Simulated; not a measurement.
**Collinear magnetic orders of ZnCu**

Does ZnCu prefer parallel or opposed moments?

Method: PBEsol; plane-wave spin-polarised DFT, collinear, default PAW files, self-consistent single point.

### 1. The starting structure

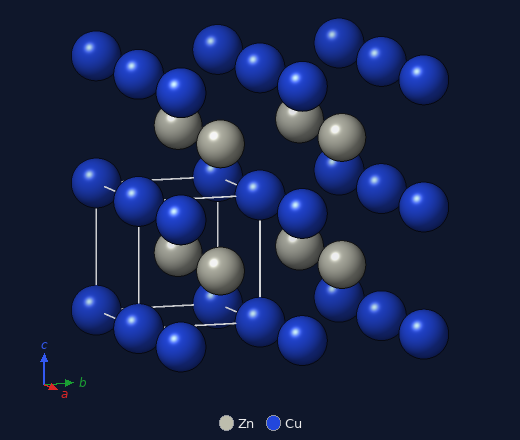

Start, viewed slightly off an axis; zinc light grey, copper blue. 2×2×2 cells are drawn. Some periodic images of atoms are drawn too.

### 2. Run 1 (ferro +)

The density is converged from the given moments; the state reached depends on that start.

All moments start parallel, the simplest order.

The input, input.yaml:

```yaml
crystal:
  lattice:
    - [2.945, 0.0, 0.0]
    - [0.0, 2.945, 0.0]
    - [0.0, 0.0, 2.945]
  atoms:
    - { symbol: Zn, position: [0.5, 0.5, 0.5] }
    - { symbol: Cu, position: [0.0, 0.0, 0.0], spin: 0.5 }
magnetization:
  spin_polarized: true
kpoints:
  mp_grid: { grid: [12, 12, 12] }
hamiltonian:
  xc: pbesol
scf:
  occupations: { method: fermi_dirac, width: 0.15 }
  lower_state_search: "off"
checkpoint:
  write: ground.run
  compress: false
  write_wavefunctions: false
  write_every: 100000
```

Started as:

```
$ dft run input.yaml --threads 4 --pin off --max-ram 8192MiB --backend cpu --events-out ev --progress --plain --runs-dir out
```

Numbers of over 12 decimals in the logs are rounded to 6 here.

What it wrote:

```text
Engine: dft, aarch64-unknown-linux-gnu
Pseudopotentials: kind: paw
Pseudopotential: Zn, paw, valence charge 12, recommended cutoff 420 eV (normal), Zn.paw
Pseudopotential: Cu, paw, valence charge 19, recommended cutoff 420 eV (normal), Cu.paw
Functional definition: PBEsol
  exchange = pbesol_x
  correlation = pbesol_c
Crystal: 2 atoms, lattice volume = 25.542 Å³
Basis set: ecut = 420 eV, 485 PW (Γ)
Bands: 20, of which v1, the nominal top of the filled ones, is band 16 counted from 1 (15 counted from 0)
Symmetry: 48 space group operations
Space group: Pm-3m (ITA 221), of the structure as read, at distance tolerance 2.9e-5 Å
Magnetic group: BNS 221.92 (UNI 1594), of the structure as read, at distance tolerance 2.9e-5 Å
k-points: 84 of 1728
Non-local potential: Zn, projectors of the file, l = 0: 2, l = 1: 2, l = 2: 3, l = 3: 1
Non-local potential: Cu, projectors of the file, l = 0: 3, l = 1: 2, l = 2: 3, l = 3: 1
PAW form: soft (Blöchl's): semilocal exchange-correlation on the pseudo side does not see the compensation charge
PAW frozen core: Zn, regenerated for the run's functional, and the local potential with it (the file was generated under x = pbe(κ = 0.804, μ = 0.219515), c = pbe(β = 0.066725))
PAW frozen core: Cu, regenerated for the run's functional, and the local potential with it (the file was generated under x = pbe(κ = 0.804, μ = 0.219515), c = pbe(β = 0.066725))
PAW one-centre angular grid: Zn, 590 points (default); XC on 64 Gauss nodes
PAW one-centre angular grid: Cu, 590 points (default); XC on 64 Gauss nodes
Initial density: superposition of atomic densities (chi_scale 0.1, normalization cell)
Starting moments: Σ|m| = 0.5 μB on 1 of 2 sites
Initial wavefunctions: pseudopotential atomic-orbital guess
Functional: x = pbesol(κ = 0.804, μ = 0.123457), c = pbesol(β = 0.046)
SCF iter   1: F=—  HF=-9871.178431 eV  |F-HF|=—  |Δ(HF+E_count)|=         —  Δρ=1.44e-1 (↑1.44e-1 ↓7.98e-2)  dr2=8.41e0  dr2_m=2.72e-1  M=0.108 μB ∫|m|=0.149 μB  β_m=0.30  ethr=3.10e-3  ⟨swp⟩=4.8  Hψ=13867  notcnv=0
preconditioner: auto → none  [metal: Δε(μ)=0.024 eV  Ē_g=11.826 eV  σ=0.150 eV  W_gap=0.04  n_scr=6 (ndim 8)  ℏωp=35.2 eV  f_vac=0.000  D(μ)=0.74/eV (n_scr^D=6)  sad-step TF]
SCF iter   2: F=—  HF=-9870.175907 eV  |F-HF|=—  |Δ(HF+E_count)|=    1.00e0  Δρ=4.09e-2 (↑3.53e-2 ↓4.09e-2)  dr2=3.18e-1  dr2_m=2.46e-1  M=0.039 μB ∫|m|=0.065 μB  β_m=0.30  ethr=3.10e-3  ⟨swp⟩=2.6  Hψ=8220  notcnv=0  defer=7
SCF iter   3: F=—  HF=-9869.992564 eV  |F-HF|=—  |Δ(HF+E_count)|=   1.83e-1  Δρ=4.50e-2 (↑4.50e-2 ↓1.12e-2)  dr2=4.55e-1  dr2_m=1.28e-1  M=0.035 μB ∫|m|=0.058 μB  β_m=0.30  ethr=1.03e-3  ⟨swp⟩=3.0  Hψ=8014  notcnv=0  defer=10
SCF iter   4: F=—  HF=-9869.890376 eV  |F-HF|=—  |Δ(HF+E_count)|=   1.02e-1  Δρ=2.50e-2 (↑2.50e-2 ↓1.35e-2)  dr2=7.11e-2  dr2_m=7.70e-2  M=0.023 μB ∫|m|=0.042 μB  β_m=0.30  ethr=1.03e-3  ⟨swp⟩=1.9  Hψ=5120  notcnv=0  defer=9
SCF iter   5: F=—  HF=-9869.867642 eV  |F-HF|=—  |Δ(HF+E_count)|=   2.27e-2  Δρ=1.98e-2 (↑8.35e-3 ↓1.98e-2)  dr2=1.98e-2  dr2_m=4.54e-2  M=0.014 μB ∫|m|=0.030 μB  β_m=0.30  ethr=2.29e-4  ⟨swp⟩=2.2  Hψ=5191  notcnv=0  defer=9
SCF iter   6: F=—  HF=-9869.878408 eV  |F-HF|=—  |Δ(HF+E_count)|=   1.08e-2  Δρ=1.52e-2 (↑5.79e-3 ↓1.52e-2)  dr2=1.45e-2  dr2_m=2.55e-2  M=0.010 μB ∫|m|=0.023 μB  β_m=0.30  ethr=6.40e-5  ⟨swp⟩=1.0  Hψ=4707  notcnv=0  defer=8
Mixer restart at iter 6: flushing history
spin-set hold released at iteration 6 (site moments contracting): the magnetisation degrees of freedom join the quasi-Newton model from the next iteration; the mixer history was flushed
SCF iter   7: F=—  HF=-9869.881680 eV  |F-HF|=—  |Δ(HF+E_count)|=   3.27e-3  Δρ=8.04e-3 (↑8.04e-3 ↓7.61e-3)  dr2=6.52e-4  dr2_m=1.41e-2  M=0.008 μB ∫|m|=0.018 μB  β_m=0.49  ethr=4.67e-5  ⟨swp⟩=2.0  Hψ=4135  notcnv=0  defer=8
SCF iter   8: F=—  HF=-9869.892377 eV  |F-HF|=—  |Δ(HF+E_count)|=   1.07e-2  Δρ=1.23e-2 (↑4.56e-3 ↓1.23e-2)  dr2=4.52e-2  dr2_m=3.65e-3  M=0.003 μB ∫|m|=0.009 μB  β_m=0.49  ethr=2.10e-6  ⟨swp⟩=2.5  Hψ=6751  notcnv=0  defer=8
SCF iter   9: F=—  HF=-9869.885285 eV  |F-HF|=—  |Δ(HF+E_count)|=   7.09e-3  Δρ=3.19e-4 (↑3.19e-4 ↓1.39e-4)  dr2=1.49e-5  dr2_m=1.06e-5  M=-0.000 μB ∫|m|=0.002 μB  β_m=0.75  ethr=2.10e-6  ⟨swp⟩=2.1  Hψ=7628  notcnv=0  defer=8
SCF iter  10: F=—  HF=-9869.885304 eV  |F-HF|=—  |Δ(HF+E_count)|=   1.93e-5  Δρ=3.01e-4 (↑3.01e-4 ↓1.77e-4)  dr2=3.24e-5  dr2_m=1.28e-6  M=-0.000 μB ∫|m|=0.001 μB  β_m=0.87  ethr=4.80e-8  ⟨swp⟩=2.2  Hψ=5772  notcnv=0  defer=8
SCF iter  11: F=—  HF=-9869.885316 eV  |F-HF|=—  |Δ(HF+E_count)|=   1.17e-5  Δρ=2.35e-4 (↑2.35e-4 ↓2.35e-4)  dr2=3.35e-5  dr2_m=1.18e-7  M=-0.000 μB ∫|m|=0.000 μB  β_m=0.62  ethr=4.80e-8  ⟨swp⟩=2.1  Hψ=5417  notcnv=0  defer=8
iter 12 did not close the SCF: its close was put off for a magnetic moment that had not settled (scf_convergence_deferred on its scf_iter line)
SCF iter  12: F=-9869.885300 eV  HF=-9869.885300 eV  |F-HF|=2.36e-8  |Δ(HF+E_count)|=   1.60e-5  Δρ=1.32e-5 (↑1.32e-5 ↓9.63e-6)  dr2=5.08e-8  dr2_m=4.58e-9  M=-0.000 μB ∫|m|=0.000 μB  β_m=0.78  ethr=3.23e-10  ⟨swp⟩=2.6  Hψ=11839  notcnv=0
iter 13 did not close the SCF: its close was put off for a magnetic moment that had not settled (scf_convergence_deferred on its scf_iter line)
SCF iter  13: F=-9869.885300 eV  HF=-9869.885300 eV  |F-HF|=3.04e-10  |Δ(HF+E_count)|=   3.42e-9  Δρ=1.29e-6 (↑1.23e-6 ↓1.29e-6)  dr2=2.10e-10  dr2_m=2.83e-10  M=-0.000 μB ∫|m|=0.000 μB  β_m=0.79  ethr=1.64e-10  ⟨swp⟩=1.1  Hψ=8344  notcnv=0
SCF iter  14: F=-9869.885300 eV  HF=-9869.885300 eV  |F-HF|=2.91e-11  |Δ(HF+E_count)|=  2.02e-10  Δρ=3.81e-7 (↑3.26e-7 ↓3.81e-7)  dr2=7.53e-12  dr2_m=2.61e-11  M=-0.000 μB ∫|m|=0.000 μB  ethr=1.00e-12  ⟨swp⟩=1.7  Hψ=10022  notcnv=0
WARN: the starting moments were not kept: the SCF closed with an absolute magnetisation of 4.9e-6 μB, where they sum to 0.5 μB in size (1 site). That is at most 0.1 of that sum. Measured as dr2_m measures the in/out step, that magnetisation stands 7.3e-12 eV from none, at or under the dr2_threshold of 1.0e-7 eV: it is no larger than a step whose dr2_m would equal this threshold. The system may hold no moment; this SC [...]
SCF 1 converged in 14 iterations: F = -9869.885300 eV  dr2 = 7.53e-12
  greatest PAW one-centre occupation: 1.000 electrons in one spin orbital (limit 2), on the Cu atom at site 1 (counted from 0), in its partial waves of l = 0
SCF converged after 14 iterations
Magnetization: -0.0000 μB (15.5000 up, 15.5000 down)
Absolute magnetization: 0.0000 μB (∫|ρ↑−ρ↓|, with the PAW one-centre terms)
Spin contamination: 0.0000 ħ² per cell (⟨S²⟩ above its minimum at these occupations)
Per-site moments (μB) at R_I (Å): [(-1.3921996919661736e-7, 1.052058), (6.277874142488885e-8, 1.052058)]
Free energy (F): -9869.885300 eV
Harris-Foulkes:  -9869.885300 eV  (|F-HF|=2.91e-11)
Internal energy: -9869.845464 eV  (E = F + TS)
E sigma→0 (E₀):  -9869.865382 eV
Entropy (-TS):   -0.039836 eV (-19.918 meV/atom)
Fermi energy:    14.312773 eV
--- Per-component energies (eV) ---
  E_band       = -321.578248
  E_kinetic    = 431.912326
  E_local      = -5792.205699  (includes V_loc(G=0)·N_el)
  E_nonlocal   = 1004.265286
  E_hartree    = 2522.863349
  E_xc         = -225.707010
  E_vxc        = -169.185288  (∫ρ·V_xc dr)
  E_paw        = -3415.029519  (= ΣΔE_a)
  E_vpaw       = -842.091384  (= ΣTr[D̂ρ^β])
  E_aug_tail   = -0.000046  (compensation charges beyond the density's cutoff)
  E_ewald      = -4396.947710
  E_core_change = 1.003557  (= ΣΔE_core)
  E_smearing   = -0.039836  (= −TS)
  E_closure    = -0.000000  (closes the sum)
  Σ components = -9869.885300   (vs F -9869.885300, Δ=0.00e0)
```

Wall time 2 s (4 threads of Arm Neoverse V1, shared host); peak memory 0.34 GiB.

Reading the cycles: dr2 is the Hartree energy of the density residual (eV), the measure of convergence; HF is the Harris–Foulkes estimate of the energy, which meets the free energy F at convergence.

The site moment vanishes on all atoms.

The run ends non-magnetic by the rule used here (no moment over 0.15 μB; the largest is 0.000).

### 3. Start 2: antiferro q=(1/2,1/2,1/2) +−

Wavevectors q are in fractions of the reciprocal vectors of the first cell as typed.

Opposed moments come next; the k mesh has the same density, so that energies compare.

This order needs a doubled cell of 4 atoms.

input.yaml, the sections that differ from step 2:

```yaml
crystal:
  lattice:
    - [5.89, 0.0, 0.0]
    - [2.945, 2.945, 0.0]
    - [2.945, 0.0, 2.945]
  atoms:
    - { symbol: Zn, position: [0.75, 0.5, 0.5] }
    - { symbol: Zn, position: [0.25, 0.5, 0.5] }
    - { symbol: Cu, position: [0.0, 0.0, 0.0], spin: 0.5 }
    - { symbol: Cu, position: [0.5, 0.0, 0.0], spin: -0.5 }
kpoints:
  mp_grid: { grid: [6, 12, 12] }
# magnetization, hamiltonian, scf, checkpoint: as in step 2
```

What it wrote:

```text
band count auto-derived: 39 (N_el = 62.0; filled up to band 31; 38 by the electrons, moments and atoms)
[...]
Crystal: 4 atoms, lattice volume = 51.084 Å³
Basis set: ecut = 420 eV, 965 PW (Γ)
Bands: 39, of which v1, the nominal top of the filled ones, is band 31 counted from 1 (30 counted from 0)
[... 1 set-up line as in the run before ...]
[...]
k-points: 44 of 864
[...]
Starting moments: Σ|m| = 1 μB on 2 of 4 sites
Starting magnetic order: antiferromagnet; a translation exchanges its spin sublattices: spin-degenerate at every k-point
[...]
SCF iter   1: F=—  HF=-19742.357360 eV  |F-HF|=—  |Δ(HF+E_count)|=         —  Δρ=1.16e-1 (↑1.16e-1 ↓1.16e-1)  dr2=1.68e1  dr2_m=5.46e-1  M=0.000 μB ∫|m|=0.272 μB  β_m=0.30  ethr=3.10e-3  ⟨swp⟩=5.8  Hψ=6196  notcnv=0  defer=6
[...]
spin=Collinear: Kerker preconditioning applied to the charge; magnetization (m = ρ↑ − ρ↓) channel mixes plain (no charge-response kernel on spin).
SCF iter   2: F=—  HF=-19740.355671 eV  |F-HF|=—  |Δ(HF+E_count)|=    2.00e0  Δρ=3.79e-2 (↑3.79e-2 ↓3.79e-2)  dr2=6.38e-1  dr2_m=4.82e-1  M=0.000 μB ∫|m|=0.129 μB  β_m=0.30  ethr=3.10e-3  ⟨swp⟩=2.8  Hψ=3825  notcnv=0  defer=50
[...]
SCF iter  14: F=-19739.770580 eV  HF=-19739.770580 eV  |F-HF|=1.57e-8  |Δ(HF+E_count)|=   1.56e-9  Δρ=2.41e-6 (↑2.41e-6 ↓2.41e-6)  dr2=1.26e-8  dr2_m=1.74e-11  M=0.000 μB ∫|m|=0.000 μB  ethr=1.61e-10  ⟨swp⟩=2.8  Hψ=3558  notcnv=0
[...]
SCF 1 converged in 14 iterations: F = -19739.770580 eV  dr2 = 1.26e-8
[...]
SCF converged after 14 iterations
Magnetization: 0.0000 μB (31.0000 up, 31.0000 down)
Absolute magnetization: 0.0000 μB (∫|ρ↑−ρ↓|, with the PAW one-centre terms)
[...]
Per-site moments (μB) at R_I (Å): [(5.0976884620156514e-17, 1.052058), (-5.0976884620156496e-17, 1.052058), (1.2703344554149117e-7, 1.052058), (-1.2703344554149117e-7, 1.052058)]
Free energy (F): -19739.770580 eV
[...]
Internal energy: -19739.690908 eV  (E = F + TS)
E sigma→0 (E₀):  -19739.730744 eV
Entropy (-TS):   -0.079671 eV (-19.918 meV/atom)
Fermi energy:    14.312781 eV
[...]
```

It took 2.1 s on 4 threads; peak memory 0.44 GiB; 7.5 s of CPU time.

The site moment vanishes on all atoms.

The run ends non-magnetic by the rule used here (no moment over 0.15 μB; the largest is 0.000).

### 4. Summary of results

| Property | Result |
| --- | --- |
| lowest state found | non-magnetic |
| starts that kept a moment | 0 of 2 |

None of the 2 starts keeps a moment, so these runs find no magnetism at this level; orders in larger cells may still exist. The runs' energies spread over 0.0051 meV an atom.

What this leaves open: Only free energies at a smearing of 0.15 eV are compared; with states at the Fermi level the differences shift at zero width. Only 1 distinct end states were reached, which is no proof of the ground state: further patterns and wavevectors are not in the ranking. The cell is a database entry; whether it is the phase that this substance takes at low temperature was not checked, so the results belong to this structure alone. The program's own search for lower states was off in the run that this rests on.

[Logs and program files are shortened in this print: banners, set-up blocks, solver, clock and traceback lines can be left out without a mark of their own.]

[Logs are printed without paths, hosts, clocks, repeated set-up lines and the standing remarks that a program may print on its own settings, such as how far it seeks lower states.]

[Hosts, paths, dates, database ids (printed as entryN), source tags and the programs' standing remarks are cut or masked in the printed files.]

[Where a cell is said to come from a database of computed structures, the database is the Materials Project.]
